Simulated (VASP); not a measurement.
# FeP: structure and properties in VASP, part 3 of 6

Wanted: the relaxed cell of FeP and its properties. The start is a cell from a database of measured crystal structures.

VASP 6.6.1; r2SCAN, spin-polarised from a ferromagnetic start; plane waves and PAW (Fe, P).

Still holding for the runs below: The magnetic state follows from one typed start and may not be the lowest. Experiment finds antiferromagnetic order in this phase (below 120 K, arxiv:2003.10968), so this ferromagnetic run describes another state.

So far, moment of the cell, from the last line of the log (μB): step 2 (full relaxation (r2SCAN)) 1.94.

**5. Band structure (r2SCAN)**

Levels along the symmetry lines show where the bands peak and cross; KPOINTS_OPT computes them in the converged potential.

Input file INCAR:

```
SYSTEM = FeP
PREC = Accurate
ENCUT = 400
EDIFF = 1E-06
NELM = 100
ISMEAR = 0
SIGMA = 0.05
LREAL = .FALSE.
ALGO = Normal
METAGGA = R2SCAN
LASPH = .TRUE.
NBANDS = 52
ISPIN = 2
MAGMOM = 0.545 0.545 0.545 0.545 -0.023 -0.023 -0.023 -0.023
LMAXMIX = 4
LORBIT = 11
LWAVE = .FALSE.
LCHARG = .FALSE.
KPAR = 4
```

Input file POSCAR:

```
FeP
1.0
    5.1333193509      0.0000000000      0.0000000000
    0.0000000000      3.0389749313      0.0000000000
    0.0000000000      0.0000000000      5.7100372204
Fe P
4 4
Direct
    0.0011990440      0.7500000000      0.2014574604
    0.9988009560      0.2500000000      0.7985425396
    0.4988009560      0.2500000000      0.7014574604
    0.5011990440      0.7500000000      0.2985425396
    0.8096038199      0.7500000000      0.5674199186
    0.1903961801      0.2500000000      0.4325800814
    0.6903961801      0.2500000000      0.0674199186
    0.3096038199      0.7500000000      0.9325800814
```

Input file KPOINTS:

```
Automatic mesh
0
Gamma
4 6 4
0 0 0
```

Input file KPOINTS_OPT:

```
Line mode
12
Line-mode
Reciprocal
  0.00000000   0.00000000   0.00000000 GAMMA
  0.00000000  -0.50000000   0.00000000 X

  0.00000000  -0.50000000   0.00000000 X
 -0.50000000  -0.50000000   0.00000000 S

 -0.50000000  -0.50000000   0.00000000 S
 -0.50000000   0.00000000   0.00000000 Y

 -0.50000000   0.00000000   0.00000000 Y
  0.00000000   0.00000000   0.00000000 GAMMA

  0.00000000   0.00000000   0.00000000 GAMMA
  0.00000000   0.00000000  -0.50000000 Z

  0.00000000   0.00000000  -0.50000000 Z
  0.00000000  -0.50000000  -0.50000000 U

  0.00000000  -0.50000000  -0.50000000 U
 -0.50000000  -0.50000000  -0.50000000 R

 -0.50000000  -0.50000000  -0.50000000 R
 -0.50000000   0.00000000  -0.50000000 T

 -0.50000000   0.00000000  -0.50000000 T
  0.00000000   0.00000000  -0.50000000 Z

 -0.50000000   0.00000000   0.00000000 Y
 -0.50000000   0.00000000  -0.50000000 T

  0.00000000  -0.50000000  -0.50000000 U
  0.00000000  -0.50000000   0.00000000 X

 -0.50000000  -0.50000000   0.00000000 S
 -0.50000000  -0.50000000  -0.50000000 R
```

The projector-augmented-wave data sets are Fe and P (PBE family, release 64).

On the command line:

```sh
mpirun -np 4 vasp_std
```

The log of the run:

```text
[... set-up lines as in an earlier step ...]
 entering main loop
       N       E                     dE             d eps       ncg     rms          rms(c)
DAV:   1     0.338589295134E+03    0.33859E+03   -0.17187E+04  7488   0.947E+02
DAV:   2    -0.717405550135E+02   -0.41033E+03   -0.37295E+03  7556   0.268E+02
DAV:   3    -0.110304353060E+03   -0.38564E+02   -0.35300E+02  8500   0.925E+01
DAV:   4    -0.111787863320E+03   -0.14835E+01   -0.14655E+01  9152   0.186E+01
DAV:   5    -0.111827886337E+03   -0.40023E-01   -0.39972E-01  9076   0.274E+00    0.385E+01
DAV:   6    -0.109666491965E+03    0.21614E+01   -0.57828E+01  9084   0.108E+02    0.321E+01
DAV:   7    -0.964253140031E+02    0.13241E+02   -0.29978E+01  9052   0.783E+01    0.101E+01
DAV:   8    -0.967667937694E+02   -0.34148E+00   -0.21812E+00  9136   0.636E+00    0.467E+00
DAV:   9    -0.966765749089E+02    0.90219E-01   -0.17249E-01 10248   0.523E+00    0.154E+00
DAV:  10    -0.966823561580E+02   -0.57812E-02   -0.42305E-02 11088   0.112E+00    0.683E-01
DAV:  11    -0.966846269545E+02   -0.22708E-02   -0.30208E-03  9668   0.413E-01    0.264E-01
DAV:  12    -0.966852006033E+02   -0.57365E-03   -0.95636E-04  9664   0.205E-01    0.121E-01
DAV:  13    -0.966852544170E+02   -0.53814E-04   -0.14541E-04  9304   0.836E-02    0.702E-02
DAV:  14    -0.966852544307E+02   -0.13668E-07   -0.15396E-05  8976   0.318E-02    0.298E-02
DAV:  15    -0.966852521867E+02    0.22439E-05   -0.52370E-06  9868   0.274E-02    0.109E-02
DAV:  16    -0.966852528012E+02   -0.61448E-06   -0.17377E-06  4964   0.118E-02
   1 F= -.96685253E+02 E0= -.96684576E+02  d E =-.135299E-02  mag=     1.9407
 Start KPOINTS_OPT (optional k-point list driver)
k-point batch [1-36\144]
       N       E                     dE             ncg
DAV:   1     0.248790727545E+05   -0.20873E+05     7488
DAV:   2     0.106069396405E+05   -0.14272E+05     7568
DAV:   3     0.933258490404E+04   -0.12744E+04     8456
DAV:   4     0.928920022991E+04   -0.43385E+02     8880
DAV:   5     0.928824021003E+04   -0.96002E+00     8796
DAV:   6     0.928820671401E+04   -0.33496E-01     8932
DAV:   7     0.928820524826E+04   -0.14657E-02     8896
DAV:   8     0.928820517630E+04   -0.71966E-04     8928
DAV:   9     0.928820517291E+04   -0.33902E-05     6432
DAV:  10     0.928820517249E+04   -0.41602E-06     5032
[...]
k-point batch [109-144\144]
       N       E                     dE             ncg
DAV:   1     0.249352070742E+05   -0.27397E+05     7488
DAV:   2     0.106379457243E+05   -0.14297E+05     7600
DAV:   3     0.935307549215E+04   -0.12849E+04     8476
DAV:   4     0.930999453325E+04   -0.43081E+02     8940
DAV:   5     0.930903713644E+04   -0.95740E+00     8752
DAV:   6     0.930900349279E+04   -0.33644E-01     8912
DAV:   7     0.930900200970E+04   -0.14831E-02     8880
DAV:   8     0.930900193717E+04   -0.72530E-04     8824
DAV:   9     0.930900193373E+04   -0.34438E-05     6652
DAV:  10     0.930900193333E+04   -0.40317E-06     5084
```

It took 3.6 min on 4 MPI ranks of Intel Xeon 6975P-C (Granite Rapids), shared host; peak memory 1.6 GiB; 13 min of CPU time.

Parts of OUTCAR (step 5):

```text
   k-points           NKPTS =     36   k-points in BZ     NKDIM =     36   number of bands    NBANDS=     52

   NELECT =      52.0000    total number of electrons

 E-fermi :   9.7724

 spin component 1
 k-point     1 :       0.0000    0.0000    0.0000
  band No.  band energies     occupation
    ...
     23       8.6761      1.00000
     24       8.7292      1.00000
     25       8.7592      1.00000
     26       9.0763      1.00000
     27       9.0925      1.00000
     28       9.9294      0.00000
     29      11.1643      0.00000
     30      11.4279      0.00000
     31      12.9528      0.00000
     32      13.0850      0.00000
    ...

 k-point     2 :       0.2500    0.0000    0.0000
  band No.  band energies     occupation
    ...
     22       8.3791      1.00000
     23       8.4900      1.00000
     24       8.7792      1.00000
     25       9.0096      1.00000
     26       9.0480      1.00000
     27       9.9138      0.00003
     28      10.0414      0.00000
     29      11.7118      0.00000
     30      11.8974      0.00000
     31      11.9624      0.00000
    ...

  Total       -0.0263353     -0.0027274     -0.0197372      0.0000000      0.0000000      0.0000000
  in kB       -0.4736797     -0.0490568     -0.3550030      0.0000000      0.0000000      0.0000000
  external PRESSURE =      -0.2925798 kB  Pullay stress =       0.0000000 kB

 POSITION                                       TOTAL-FORCE (eV/Angst)
 -----------------------------------------------------------------------------------
      0.00616      2.27923      1.15033         0.003519      0.000000     -0.004427
      5.12716      0.75974      4.55971        -0.003519     -0.000000      0.004427
      2.56050      0.75974      4.00535        -0.003519      0.000000     -0.004427
      2.57281      2.27923      1.70469         0.003519     -0.000000      0.004427
      4.15595      2.27923      3.23999         0.003269      0.000000      0.000647
      0.97736      0.75974      2.47005        -0.003269     -0.000000     -0.000647
      3.54402      0.75974      0.38497        -0.003269      0.000000      0.000647
      1.58930      2.27923      5.32507         0.003269     -0.000000     -0.000647
 -----------------------------------------------------------------------------------
    total drift:                                0.000000     -0.000000     -0.000000

  FREE ENERGIE OF THE ION-ELECTRON SYSTEM (eV)
  ---------------------------------------------------
  free  energy   TOTEN  =       -96.6852528012 eV

  energy  without entropy=      -96.6838998102  energy(sigma->0) =      -96.68457631

[... 10 parts as in an earlier step ...]

[... 12 further parts left out ...]
```

This step gave:

- SCF cycles: 16
- bands: 52
- pressure: -0.02926 GPa

Spin up. Electronic bands along the path, in eV, zero at the Fermi level; # counts the bands kept:

```tsv
point	#20	#21	#22	#23	#24	#25	#26	#27
Γ	-1.04	-1.01	-0.70	-0.68	0.16	1.39	1.66	3.18
X	-1.28	-1.19	-1.19	-0.95	-0.95	0.73	0.73	2.23
S	-1.11	-0.85	-0.85	-0.85	-0.85	1.21	1.21	1.21
Y	-1.00	-0.87	-0.87	0.78	0.78	1.70	1.70	2.81
Γ	-1.04	-1.01	-0.70	-0.68	0.16	1.39	1.66	3.18
Z	-1.46	-0.87	-0.87	0.66	0.66	1.50	1.50	2.61
U	-1.11	-1.09	-1.09	-1.02	-1.02	0.73	0.73	2.01
R	-1.33	-0.97	-0.97	-0.97	-0.97	2.14	2.14	2.14
T	-1.33	-0.80	-0.80	0.91	0.91	2.23	2.23	2.81
Z	-1.46	-0.87	-0.87	0.66	0.66	1.50	1.50	2.61
jump to Y	-1.00	-0.87	-0.87	0.78	0.78	1.70	1.70	2.81
T	-1.33	-0.80	-0.80	0.91	0.91	2.23	2.23	2.81
jump to U	-1.11	-1.09	-1.09	-1.02	-1.02	0.73	0.73	2.01
X	-1.28	-1.19	-1.19	-0.95	-0.95	0.73	0.73	2.23
jump to S	-1.11	-0.85	-0.85	-0.85	-0.85	1.21	1.21	1.21
R	-1.33	-0.97	-0.97	-0.97	-0.97	2.14	2.14	2.14
```

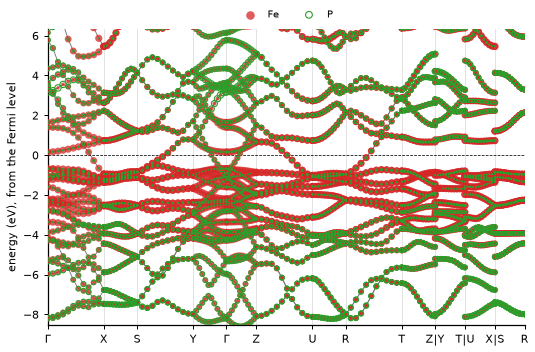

Electronic bands along the path; dots are coloured as in the legend, and their area grows with the weight.

Spin down. The electronic bands at the labelled points (eV, zero at the Fermi level; # counts the bands kept):

```tsv
point	#19	#20	#21	#22	#23	#24	#25	#26
Γ	-0.92	-0.80	-0.74	-0.41	-0.09	0.95	2.17	2.22
X	-0.78	-0.78	0.64	0.64	0.87	0.87	1.27	1.27
S	-0.46	-0.46	0.74	0.74	0.74	0.74	1.57	1.57
Y	-0.58	-0.58	-0.36	-0.36	1.24	1.24	1.83	1.83
Γ	-0.92	-0.80	-0.74	-0.41	-0.09	0.95	2.17	2.22
Z	-0.72	-0.72	-0.60	-0.60	1.50	1.50	1.68	1.68
U	-0.69	-0.69	0.72	0.72	0.74	0.74	1.28	1.28
R	-0.73	-0.73	0.78	0.78	0.78	0.78	2.36	2.36
T	-1.06	-1.06	-0.22	-0.22	1.41	1.41	2.66	2.66
Z	-0.72	-0.72	-0.60	-0.60	1.50	1.50	1.68	1.68
jump to Y	-0.58	-0.58	-0.36	-0.36	1.24	1.24	1.83	1.83
T	-1.06	-1.06	-0.22	-0.22	1.41	1.41	2.66	2.66
jump to U	-0.69	-0.69	0.72	0.72	0.74	0.74	1.28	1.28
X	-0.78	-0.78	0.64	0.64	0.87	0.87	1.27	1.27
jump to S	-0.46	-0.46	0.74	0.74	0.74	0.74	1.57	1.57
R	-0.73	-0.73	0.78	0.78	0.78	0.78	2.36	2.36
```

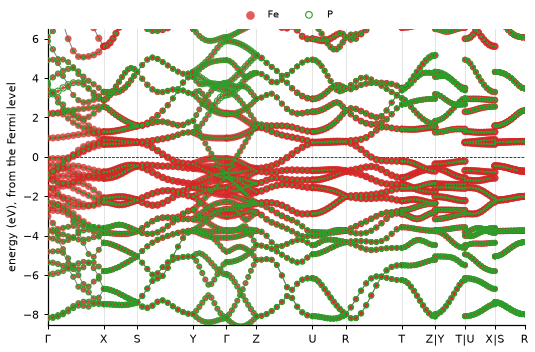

Electronic bands along the path; dots are coloured as in the legend, and their area grows with the weight.

There is no gap at this level.

Spin up: of the bands kept, 2 cross the Fermi level on this path. Spin down: of the bands kept, 3 cross the Fermi level on this path.

**6. Total and projected DOS (r2SCAN)**

Here the states are counted by energy and projected on the atoms. The mesh is finer than in the run before.

INCAR, as its differences from that of step 5:

```diff
@@ -5,3 +5,3 @@
 NELM = 100
-ISMEAR = 0
+ISMEAR = -5
 SIGMA = 0.05
@@ -19 +19,2 @@
 KPAR = 4
+NEDOS = 2001
```

POSCAR is that of step 5.

Input file KPOINTS:

```
Automatic mesh
0
Gamma
6 9 5
0 0 0
```

On the command line:

```sh
mpirun -np 4 vasp_std
```

The log of the run:

```text
[... set-up lines as in an earlier step ...]
 entering main loop
       N       E                     dE             d eps       ncg     rms          rms(c)
DAV:   1     0.337150131031E+03    0.33715E+03   -0.17300E+04 12488   0.950E+02
DAV:   2    -0.724714310232E+02   -0.40962E+03   -0.37242E+03 12596   0.268E+02
DAV:   3    -0.110355711087E+03   -0.37884E+02   -0.34748E+02 14168   0.922E+01
DAV:   4    -0.111792845242E+03   -0.14371E+01   -0.14205E+01 15420   0.184E+01
DAV:   5    -0.111832320792E+03   -0.39476E-01   -0.39435E-01 15192   0.273E+00    0.385E+01
DAV:   6    -0.109659737956E+03    0.21726E+01   -0.57261E+01 15132   0.108E+02    0.320E+01
DAV:   7    -0.964295074210E+02    0.13230E+02   -0.29612E+01 15060   0.783E+01    0.101E+01
DAV:   8    -0.967618010946E+02   -0.33229E+00   -0.21485E+00 15088   0.625E+00    0.467E+00
DAV:   9    -0.966725224688E+02    0.89279E-01   -0.17548E-01 17052   0.524E+00    0.155E+00
DAV:  10    -0.966784224821E+02   -0.59000E-02   -0.42845E-02 18508   0.110E+00    0.665E-01
DAV:  11    -0.966806078227E+02   -0.21853E-02   -0.32643E-03 16300   0.432E-01    0.261E-01
DAV:  12    -0.966812515950E+02   -0.64377E-03   -0.10394E-03 15624   0.194E-01    0.123E-01
DAV:  13    -0.966812915403E+02   -0.39945E-04   -0.14465E-04 14900   0.867E-02    0.705E-02
DAV:  14    -0.966812868997E+02    0.46406E-05   -0.12594E-05 16068   0.306E-02    0.285E-02
DAV:  15    -0.966812787660E+02    0.81337E-05   -0.76772E-06 17364   0.308E-02    0.101E-02
DAV:  16    -0.966812782826E+02    0.48342E-06   -0.23704E-06  9932   0.108E-02
   1 F= -.96681278E+02 E0= -.96681278E+02  d E =0.000000E+00  mag=     1.9587
 -----------------------------------------------------------------------------
|                                                                             |
|           W    W    AA    RRRRR   N    N  II  N    N   GGGG   !!!           |
|           W    W   A  A   R    R  NN   N  II  NN   N  G    G  !!!           |
|           W    W  A    A  R    R  N N  N  II  N N  N  G       !!!           |
|           W WW W  AAAAAA  RRRRR   N  N N  II  N  N N  G  GGG   !            |
|           WW  WW  A    A  R   R   N   NN  II  N   NN  G    G                |
|           W    W  A    A  R    R  N    N  II  N    N   GGGG   !!!           |
|                                                                             |
|     Tetrahedron method does not include variations of the Fermi             |
|     occupations, so forces and stress will be inaccurate. We suggest        |
|     using a different smearing scheme ISMEAR = 1 or 2 for metals in         |
|     relaxations.                                                            |
|                                                                             |
 -----------------------------------------------------------------------------
```

Wall time 2.1 min (4 MPI ranks); peak memory 1.5 GiB.

OUTCAR, selected parts (step 6):

```text
   k-points           NKPTS =     60   k-points in BZ     NKDIM =     60   number of bands    NBANDS=     52

   NELECT =      52.0000    total number of electrons

 E-fermi :   9.7743

 spin component 1
 k-point     1 :       0.0000    0.0000    0.0000
  band No.  band energies     occupation
    ...
     23       8.6698      1.00000
     24       8.7200      1.00000
     25       8.7535      1.00000
     26       9.0711      1.00000
     27       9.0780      1.06177
     28       9.9266      0.00000
     29      11.1625      0.00000
     30      11.4145      0.00000
     31      12.9520      0.00000
     32      13.0818      0.00000
    ...

 k-point     2 :       0.1667    0.0000    0.0000
  band No.  band energies     occupation
    ...
     23       8.5681      1.00000
     24       8.7428      1.00000
     25       9.0229      1.00000
     26       9.0688      1.00000
     27       9.4557      0.91630
     28       9.9732      0.00000
     29      11.5002      0.00000
     30      11.5518      0.00000
     31      12.4465      0.00000
     32      13.1917      0.00000
    ...

  Total       -0.2934748      0.2064595     -0.0846464      0.0000000      0.0000000      0.0000000
  in kB       -5.2785793      3.7134804     -1.5224911      0.0000000      0.0000000      0.0000000
  external PRESSURE =      -1.0291966 kB  Pullay stress =       0.0000000 kB

 POSITION                                       TOTAL-FORCE (eV/Angst)
 -----------------------------------------------------------------------------------
      0.00616      2.27923      1.15033        -0.015228      0.000000     -0.004752
      5.12716      0.75974      4.55971         0.015228      0.000000      0.004752
      2.56050      0.75974      4.00535         0.015228     -0.000000     -0.004752
      2.57281      2.27923      1.70469        -0.015228     -0.000000      0.004752
      4.15595      2.27923      3.23999         0.002617      0.000000      0.002401
      0.97736      0.75974      2.47005        -0.002617      0.000000     -0.002401
      3.54402      0.75974      0.38497        -0.002617      0.000000      0.002401
      1.58930      2.27923      5.32507         0.002617      0.000000     -0.002401
 -----------------------------------------------------------------------------------
    total drift:                                0.000000     -0.000000     -0.000000

  FREE ENERGIE OF THE ION-ELECTRON SYSTEM (eV)
  ---------------------------------------------------
  free  energy   TOTEN  =       -96.6812782826 eV

  energy  without entropy=      -96.6812782826  energy(sigma->0) =      -96.68127828

 magnetization (x)
# of ion       s       p       d       tot
------------------------------------------
    1        0.006  -0.000   0.543   0.549
    2        0.006  -0.000   0.543   0.549
    3        0.006  -0.000   0.543   0.549
    4        0.006  -0.000   0.543   0.549
    5       -0.003  -0.020   0.000  -0.023
    6       -0.003  -0.020   0.000  -0.023
    7       -0.003  -0.020   0.000  -0.023
    8       -0.003  -0.020   0.000  -0.023
--------------------------------------------------
tot          0.014  -0.083   2.171   2.101

[... 7 parts as in an earlier step ...]

[... 14 further parts left out ...]
```

With tetrahedra the forces and stress of a metal are not exact derivatives of the energy.

Numbers from this step:

```yaml
irreducible_k_points: 60
free_energy_toten: -96.6813 eV
fermi_energy: 9.774 eV
pressure: -0.1029 GPa
moment_of_the_cell_from_the_last_line_of_the_log: 1.959 μB
dos_at_the_fermi_level: 2.123 states/eV/cell
```

The density of states has structure finer than the step of the table below, so its rows give means over 1 eV, whole bins alone (the curve runs from -12.0 to 2.88 eV). Peaks (eV: height): total up -3.8: 6.27, -2.4: 5.90, -1.2: 7.77, -0.9: 7.36; total down -3.8: 5.11, -1.7: 4.71, -1.0: 5.39, -0.7: 6.60; Fe d up -2.7: 4.20, -2.4: 4.79, -1.2: 6.93, -0.9: 6.49; Fe d down -1.7: 3.84, -1.0: 4.65, -0.7: 5.89, 0.6: 3.45; P p up -7.6: 0.553, -4.6: 0.779, -4.3: 0.949, -3.8: 1.02.

States under -12.0 eV and over 2.9 eV are left out. Table of density of states by energy, zero at the Fermi level; means over each step; 7 of 12 lines; values in states/eV/cell:

```tsv
energy (eV)	total up	total down	Fe d up	Fe d down	P p up	P p down	Fe p up
-11	1.21	1.10	0.134	0.119	0.0184	0.0166	0.0914
-10	0	0	0	0	0	0	0
-9	0.00139	0.00149	1.8e-4	1.7e-4	3.3e-4	3.7e-4	3.9e-5
-8	1.06	1.03	0.163	0.140	0.270	0.269	0.0672
-7	1.54	1.51	0.310	0.261	0.388	0.392	0.106
-6	1.46	1.37	0.398	0.319	0.359	0.358	0.107
-5	2.33	1.89	0.904	0.596	0.534	0.487	0.177
-4	4.39	3.68	2.28	1.59	0.774	0.841	0.343
-3	3.04	2.79	2.17	1.65	0.213	0.332	0.133
-2	3.64	3.41	3.05	2.71	0.0971	0.0966	0.0665
-1	5.01	4.14	4.41	3.60	0.116	0.0614	0.0968
0	1.02	1.84	0.767	1.61	0.0763	0.0490	0.0442
1	1.98	2.68	1.40	2.22	0.203	0.149	0.0782
2	2.04	2.57	1.15	1.68	0.310	0.308	0.0833
```

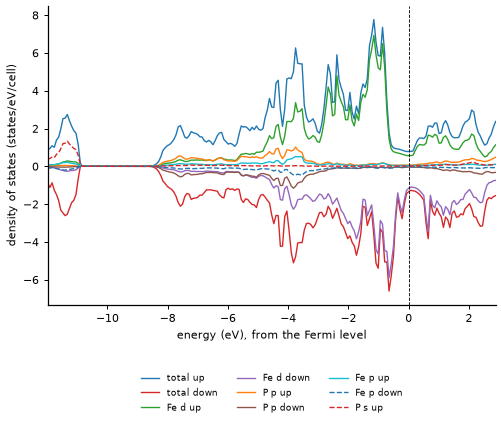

Density of states, plotted against energy. Down spins are drawn negative.

The finer mesh and the other smearing move the Fermi level by +0.00 eV from the 4×6×4 run, a small shift, which tests the Fermi level alone. Of the states within 0.3 eV of the Fermi level, the largest shares in the PAW spheres are Fe d 83 %. The rest lies in smaller channels or between the spheres.

(Part 3 of 6 ends here.)

[Lines on the potential files, build, host, timing and source positions are cut from VASP's logs without a mark.]

[Logs are printed without paths, hosts, clocks, repeated set-up lines and the standing remarks that a program may print on its own settings, such as how far it seeks lower states.]

[Hosts, paths, dates, database ids (printed as entryN), source tags and the programs' standing remarks are cut or masked in the printed files.]

[A measured line is paired with the nearest computed mode of its activity, which favours agreement.]

[In band tables of VASP the shares of atoms and orbitals are scaled to a sum of 1 inside the atoms' spheres.]
